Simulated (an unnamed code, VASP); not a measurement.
# Cross-check of GaN between VASP and the unnamed code, part 2 of 2

Aim: how closely do two programs agree when they are given the same cell, functional and k mesh?  The cell comes out of the VASP series on this material, whose earlier steps may have relaxed, scaled or displaced it; both programs get it as it stands.

VASP 6.6.1 and the unnamed code.

So far. Step 3 (VASP: single point, PBEsol): The run ends at a pressure of -1.41 GPa. Step 5 (VASP: single point, PBEsol, spin-orbit coupling): The run ends at a pressure of -1.33 GPa.

## (6) the unnamed code: single point, PBEsol, spin-orbit coupling

Level of this step: the unnamed code beside VASP: Kohn-Sham DFT, plane waves, PBEsol, spin-orbit coupling (unnamed code).

The same cell, functional, mesh and smearing now go to the unnamed code, which takes its cutoff from its data sets.

The cell comes out of the VASP series on this material, whose earlier steps may have relaxed, scaled or displaced it; both programs get it as it stands.

File input.yaml:

```yaml
crystal:
  lattice:
    - [0.0, 2.253501, 2.253501]
    - [2.253501, 0.0, 2.253501]
    - [2.253501, 2.253501, 0.0]
  atoms:
    - { symbol: Ga, position: [0.0, 0.0, 0.0] }
    - { symbol: "N", position: [0.25, 0.25, 0.25] }
hamiltonian:
  xc: pbesol
  pseudopotentials: { kind: paw_fr }
magnetization:
  noncollinear: true
  spin_orbit: true
kpoints:
  mp_grid: { grid: [10, 10, 10] }
scf:
  occupations: { method: gaussian, width: 0.02 }
  n_extra_bands: 8
output:
  forces: true
  stress: true
  eigenvalues: true
  write_density: true
  write_potential: true
  elf: true
  volumetric_format: npy
```

Started as:

```sh
$ dft run input.yaml --threads 2 --pin off --max-ram 4608MiB --backend cpu --events-out ev --progress --plain --runs-dir out
```

Numbers of over 12 decimals in the logs are rounded to 6 here.

Output:

```text
[...]
non-collinear run that drives no moment, with spin-orbit: no starting moment large enough to seed its density (crystal.atoms[].spin), no starting occupations that ask for one, no magnetisation constraint and no magnetic field, so the semilocal B_xc is pinned to zero
Crystal: 2 atoms, lattice volume = 22.888 Å³
[...]
k-point 1: bands = [... 14 lower, 9.3967, 9.3967, 9.4036, 9.4104, 12.0395, 12.0395, 19.1767, 19.1767, ... 4 higher]
  k-point 2: bands = [... 14 lower, 9.1281, 9.1281, 9.1384, 9.1491, 13.1108, 13.1108, 18.4224, 18.4224, ... 4 higher]
  k-point 46: bands = [... 14 lower, 5.8344, 5.8644, 5.9035, 5.9250, 15.2255, 15.2302, 17.6539, 17.6618, ... 4 higher]
[key lines of the parts left out:]
SCF converged after 7 iterations
Magnetization: |M| = 0.0000 μB,  M = (+0.0000, +0.0000, +0.0000) μB
Free energy (F): -4122.911011 eV
Fermi energy:    10.343725 eV
P = ⅓ Tr σ = -1.1304 GPa (-11.304 kbar)
```

Wall time 2.9 s (2 threads of AMD EPYC 9R14 (Zen 4), shared host); peak memory 0.47 GiB.

The run ends at a pressure of -1.13 GPa.

## (7) Differences

What differs besides the data sets and the points named for the pairs above, as far as they apply: spin-orbit coupling enters by fully relativistic files in the unnamed code and inside the spheres in VASP. Total energies have different zeros and are not compared.

The two programs side by side:

```csv
quantity,unnamed code,VASP,difference
pressure (GPa),-1.13,-1.33,+0.20
gap on the k mesh (eV),1.661,1.680,-0.019
```

The unnamed code's pressure holds a Pulay correction of 0.52 GPa; VASP's holds none.

## (8) VASP: band structure, PBEsol

Levels along a path test the potential and the projectors away from the mesh points. The cell compared in this pair holds 23.23 Å³, against 22.89 Å³ for the pair before.

File INCAR:

```
SYSTEM = GaN
PREC = Accurate
ENCUT = 520
EDIFF = 1E-06
NELM = 100
ISMEAR = 0
SIGMA = 0.02
LREAL = .FALSE.
ALGO = Normal
GGA = PS
NBANDS = 21
LORBIT = 11
LWAVE = .FALSE.
LCHARG = .FALSE.
KPAR = 4
ISIF = 2
```

File POSCAR:

```
GaN
1.0
    0.0000000000      2.2647685050      2.2647685050
    2.2647685050      0.0000000000      2.2647685050
    2.2647685050      2.2647685050      0.0000000000
Ga N
1 1
Direct
    0.0000000000      0.0000000000      0.0000000000
    0.2500000000      0.2500000000      0.2500000000
```

File KPOINTS:

```
Automatic mesh
0
Gamma
10 10 10
0 0 0
```

File KPOINTS_OPT:

```
Line mode
16
Line-mode
Reciprocal
  0.00000000   0.00000000   0.00000000 GAMMA
  0.50000000   0.00000000   0.50000000 X

  0.50000000   0.00000000   0.50000000 X
  0.50000000   0.25000000   0.75000000 W

  0.50000000   0.25000000   0.75000000 W
  0.37500000   0.37500000   0.75000000 K

  0.37500000   0.37500000   0.75000000 K
  0.00000000   0.00000000   0.00000000 GAMMA

  0.00000000   0.00000000   0.00000000 GAMMA
  0.50000000   0.50000000   0.50000000 L

  0.50000000   0.50000000   0.50000000 L
  0.62500000   0.25000000   0.62500000 U

  0.62500000   0.25000000   0.62500000 U
  0.50000000   0.25000000   0.75000000 W

  0.50000000   0.25000000   0.75000000 W
  0.50000000   0.50000000   0.50000000 L

  0.50000000   0.50000000   0.50000000 L
  0.37500000   0.37500000   0.75000000 K

  0.62500000   0.25000000   0.62500000 U
  0.50000000   0.00000000   0.50000000 X
```

The projector-augmented-wave data sets are Ga_d and N (PBE family, release 64).

Started as:

```sh
$ mpirun -np 4 vasp_std
```

Output:

```text
[... set-up lines as in an earlier step ...]
 entering main loop
       N       E                     dE             d eps       ncg     rms          rms(c)
DAV:   1     0.103750374684E+03    0.10375E+03   -0.84305E+03  2411   0.154E+03
DAV:   2    -0.533133078474E+01   -0.10908E+03   -0.98592E+02  2040   0.331E+02
DAV:   3    -0.147691407307E+02   -0.94378E+01   -0.93366E+01  2272   0.699E+01
DAV:   4    -0.148966403116E+02   -0.12750E+00   -0.12745E+00  2244   0.866E+00
[...]
DAV:  10    -0.131180915922E+02   -0.23647E-03   -0.13053E-03  2239   0.257E-01    0.221E-01
DAV:  11    -0.131180456535E+02    0.45939E-04   -0.38198E-05  2606   0.617E-02    0.491E-02
DAV:  12    -0.131180450517E+02    0.60183E-06   -0.59314E-06  2325   0.192E-02
   1 F= -.13118045E+02 E0= -.13118045E+02  d E =-.482401E-54
 Start KPOINTS_OPT (optional k-point list driver)
k-point batch [1-47\160]
       N       E                     dE             ncg
DAV:   1     0.132789095130E+04   -0.30871E+05     2388
DAV:   2    -0.374320286290E+04   -0.50711E+04     2049
DAV:   3    -0.419022679509E+04   -0.44702E+03     2325
DAV:   4    -0.419639069498E+04   -0.61639E+01     2305
DAV:   5    -0.419643768217E+04   -0.46987E-01     2263
DAV:   6    -0.419643879999E+04   -0.11178E-02     2466
DAV:   7    -0.419643883330E+04   -0.33309E-04     2358
DAV:   8    -0.419643883420E+04   -0.89276E-06     1829
[...]
k-point batch [142-160\160]
       N       E                     dE             ncg
DAV:   1     0.224539339457E+05   -0.15163E+05      990
DAV:   2     0.203847883313E+05   -0.20691E+04      826
DAV:   3     0.202078933626E+05   -0.17689E+03      975
DAV:   4     0.202054296314E+05   -0.24637E+01      976
DAV:   5     0.202054109836E+05   -0.18648E-01      948
DAV:   6     0.202054105434E+05   -0.44024E-03     1037
DAV:   7     0.202054105312E+05   -0.12248E-04      928
DAV:   8     0.202054105308E+05   -0.35406E-06      765
```

From OUTCAR (step 8):

```text
  Total       -0.6084676     -0.6084676     -0.6084676      0.0000000      0.0000000     -0.0000000
  in kB      -41.9610719    -41.9610719    -41.9610719      0.0000000      0.0000000     -0.0000000
  external PRESSURE =     -41.9610719 kB  Pullay stress =       0.0000000 kB

 POSITION                                       TOTAL-FORCE (eV/Angst)
 -----------------------------------------------------------------------------------
      0.00000      0.00000      0.00000        -0.000000      0.000000     -0.000000
      1.13238      1.13238      1.13238         0.000000     -0.000000      0.000000
 -----------------------------------------------------------------------------------
    total drift:                                0.000001      0.000001      0.000001

  FREE ENERGIE OF THE ION-ELECTRON SYSTEM (eV)
  ---------------------------------------------------
  free  energy   TOTEN  =       -13.1180450517 eV

  energy  without entropy=      -13.1180450517  energy(sigma->0) =      -13.11804505

[... 3 further parts left out ...]
[key lines of the parts left out:]
E-fermi :   5.1989
```

The run ends at a pressure of -4.20 GPa.

## (9) the unnamed code: band structure, PBEsol

The same cell, functional, mesh and smearing now go to the unnamed code, which takes its cutoff from its data sets.

The cell comes out of the VASP series on this material, whose earlier steps may have relaxed, scaled or displaced it; both programs get it as it stands.

File input.yaml:

```yaml
crystal:
  lattice:
    - [0.0, 2.264768505, 2.264768505]
    - [2.264768505, 0.0, 2.264768505]
    - [2.264768505, 2.264768505, 0.0]
  atoms:
    - { symbol: Ga, position: [0.0, 0.0, 0.0] }
    - { symbol: "N", position: [0.25, 0.25, 0.25] }
hamiltonian:
  xc: pbesol
  pseudopotentials: { kind: paw }
kpoints:
  mp_grid: { grid: [10, 10, 10] }
  band_path:
    path:
      - [0.0, 0.0, 0.0]
      - [0.16667, 0.0, 0.16667]
      - [0.33333, 0.0, 0.33333]
      - [0.5, 0.0, 0.5]
      - [0.5, 0.08333, 0.58333]
      - [0.5, 0.18333, 0.68333]
      - [0.5, 0.25, 0.75]
      - [0.45, 0.3, 0.75]
      - [0.40833, 0.34167, 0.75]
      - [0.35, 0.35, 0.7]
      - [0.225, 0.225, 0.45]
      - [0.075, 0.075, 0.15]
      - [0.03333, 0.03333, 0.03333]
      - [0.23333, 0.23333, 0.23333]
      - [0.4, 0.4, 0.4]
      - [0.51667, 0.46667, 0.51667]
      - [0.55833, 0.38333, 0.55833]
      - [0.60833, 0.28333, 0.60833]
      - [0.60833, 0.25, 0.64167]
      - [0.55833, 0.25, 0.69167]
      - [0.51667, 0.25, 0.73333]
      - [0.5, 0.3, 0.7]
      - [0.5, 0.38333, 0.61667]
      - [0.5, 0.48333, 0.51667]
      - [0.475, 0.475, 0.55]
      - [0.425, 0.425, 0.65]
      - [0.38333, 0.38333, 0.73333]
      - [0.59167, 0.18333, 0.59167]
      - [0.55, 0.1, 0.55]
      - [0.5, 0.0, 0.5]
    npoints: 1
scf:
  occupations: { method: gaussian, width: 0.02 }
  n_extra_bands: 7
output:
  forces: true
  stress: true
  eigenvalues: true
```

Started as:

```sh
$ dft run input.yaml --threads 2 --pin off --max-ram 4608MiB --backend cpu --events-out ev --progress --plain --runs-dir out
```

Output:

```text
[...]
Crystal: 2 atoms, lattice volume = 23.233 Å³
Basis set: ecut = 420 eV, 459 PW (Γ), exchange–correlation on 48×48×48 points (8 copies of the dense FFT grid, shifted against one another)
Bands: 16, of which v1, the nominal top of the filled ones, is band 9 counted from 1 (8 counted from 0)
Symmetry: 24 space group operations
[...]
k-points: 47 of 1000 (time reversal used)
[...]
k-point 0: bands = [... 5 lower, -3.8772, 9.2837, 9.2837, 9.2837, 10.8533, 19.3929, 19.3929, 19.3929, ... 3 higher]
  k-point 1: bands = [... 5 lower, -3.8785, 8.1637, 9.1780, 9.1780, 11.7309, 18.8908, 19.5545, 19.5545, ... 3 higher]
  k-point 2: bands = [... 5 lower, -3.8774, 6.3622, 8.9176, 8.9176, 12.7986, 18.1147, 19.8150, 19.8150, ... 3 higher]
  k-point 46: bands = [... 5 lower, -1.9043, 3.5414, 5.7086, 5.7408, 14.9745, 17.2934, 19.7844, 20.2336, ... 3 higher]
[key lines of the parts left out:]
SCF converged after 6 iterations
Free energy (F): -4122.829336 eV
Fermi energy:    10.068680 eV
P = ⅓ Tr σ = -3.7606 GPa (-37.606 kbar)
```

Run time: 0.85 s. Hardware: 2 threads; peak memory 0.36 GiB; 1.5 s of CPU time.

## (10) Side by side

Compared:

```csv
quantity,unnamed code,VASP,difference
pressure (GPa),-3.76,-4.20,+0.44
gap over the path points (eV),1.570,1.588,-0.019
```

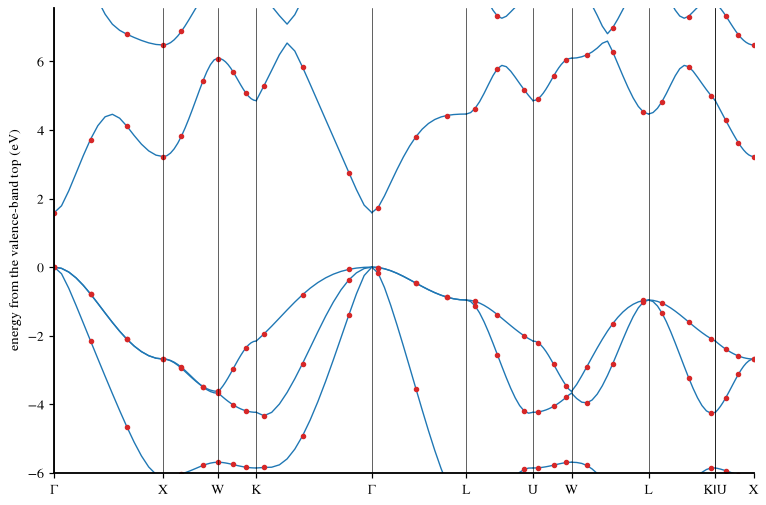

Bands from VASP (lines) and levels from the unnamed code (dots). Dots without a line are higher empty bands that the VASP plot leaves out.

Levels at points of the path, from each program's valence-band top (eV; 3 filled, then empty):

```csv
k (reciprocal lattice),unnamed code,VASP
0.000 0.000 0.000,0.00 0.00 0.00 1.57 10.11,0.00 0.00 0.00 1.59 10.11
0.167 0.000 0.167,-2.16 -0.79 -0.79 3.72 8.26,-2.15 -0.79 -0.79 3.73 8.26
0.333 0.000 0.333,-4.67 -2.10 -2.10 4.10 6.79,-4.66 -2.10 -2.10 4.11 6.79
0.500 0.000 0.500,-6.12 -2.68 -2.68 3.22 6.47,-6.12 -2.68 -2.68 3.22 6.48
0.500 0.083 0.583,-6.03 -2.95 -2.92 3.81 6.87,-6.03 -2.95 -2.92 3.82 6.88
0.500 0.183 0.683,-5.78 -3.50 -3.48 5.44 7.88,-5.78 -3.50 -3.49 5.45 7.88
0.500 0.250 0.750,-5.69 -3.68 -3.62 6.08 8.20,-5.69 -3.68 -3.62 6.09 8.21
0.450 0.300 0.750,-5.76 -4.02 -2.96 5.68 7.94,-5.76 -4.02 -2.97 5.69 7.95
0.408 0.342 0.750,-5.83 -4.19 -2.35 5.07 7.73,-5.83 -4.19 -2.35 5.07 7.74
0.350 0.350 0.700,-5.84 -4.33 -1.95 5.28 7.74,-5.84 -4.33 -1.95 5.29 7.75
```

Among the levels compared (up to four filled and three empty ones at each point), filled levels agree within 6 meV and empty ones within 19 meV. The unnamed code's pressure holds a Pulay correction of 0.51 GPa; VASP's holds none.

## (11) Results

```json
{
  "difference in gap on the k mesh (single point, PBEsol)": "-0.019 eV",
  "difference in gap on the k mesh (single point, PBEsol, spin-orbit coupling)": "-0.019 eV",
  "difference in gap over the path points (band structure, PBEsol)": "-0.019 eV"
}
```

The difference in gap on the k mesh is -0.019 eV (single point, PBEsol), within the 0.08 eV picked in this series as the mark of a large difference. 2 further runs on this material are not shown. How closely two codes agree says nothing of how well the functional describes the real material.

[Lines on the potential files, build, host, timing and source positions are cut from VASP's logs without a mark.]

[Logs are printed without paths, hosts, clocks, repeated set-up lines and the standing remarks that a program may print on its own settings, such as how far it seeks lower states.]

[Hosts, paths, dates, database ids (printed as entryN), source tags and the programs' standing remarks are cut or masked in the printed files.]
